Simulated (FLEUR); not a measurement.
# Holding the magnetic moment of BeCo

BeCo in the cubic space group Pm3̄m; a = 2.606 Å. The total spin moment was held at a series of values (the cell holds 2 atoms), computed with PBE in FLEUR (14 × 14 × 14 k-points). Energies count from the state without a moment.

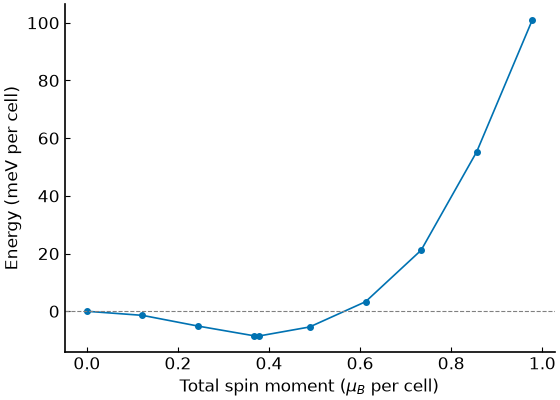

The energy falls as soon as a moment forms, so the state without spin is unstable, as by Stoner's criterion. A run with a free moment settles at 0.38 μB per cell. The lowest point of the curve is 8.55 meV below the state without spin. Only uniform moments are compared here; antiferromagnetic orders would need separate runs.

Measured cost of this study's runs, whether or not they are used above (FLEUR, SCF, BeCo, 2 atoms, k-mesh 14×14×14), all on 4 MPI ranks of AMD EPYC 9R14 (Zen 4), shared host:

| level | runs | wall time |
| --- | --- | --- |
| PBE, LAPW, spin-polarised | 9 | 7.4 to 16 s each |
| PBE, LAPW | 1 | 6.2 s |
